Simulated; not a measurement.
# Ba₂H₃I: infrared lines

Ba₂H₃I, trigonal, space group P3̄m1 (No. 164), with a = 4.431 Å and c = 7.919 Å. The modes were computed with PBEsol by density-functional perturbation theory on 2 × 2 × 2 wavevectors (a plane-wave cutoff of 420 eV and 6 × 6 × 4 k-points), at the computed lattice constants. Each line is drawn with a width of 12 cm⁻¹, chosen for the plot; the lines are those of transverse modes, and the longitudinal ones of polar modes lie higher.

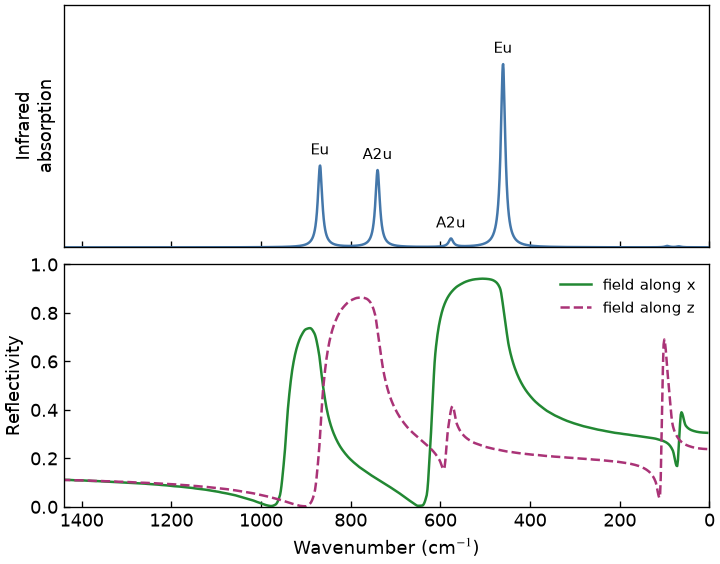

Of the 18 modes at the zone centre three are acoustic. The other 15 lie at ten frequencies. The strongest infrared line is the Eu one at 460.4 cm⁻¹. With the field along x more than 80 % of the light is reflected from about 460 to 595 cm⁻¹: the reststrahlen band. The reflectivity treats each mode as an oscillator whose damping is assumed to be 2 % of its frequency.

Whether Ba₂H₃I takes this structure at room conditions isn't tested here.

Run time: 2.5 min on 2 threads of AMD EPYC 9R45 (Zen 5), shared host (DFPT phonons, PBEsol, Ba2H3I, 6 atoms, k-mesh 6×6×4, cutoff 420 eV, q-mesh 2×2×2).
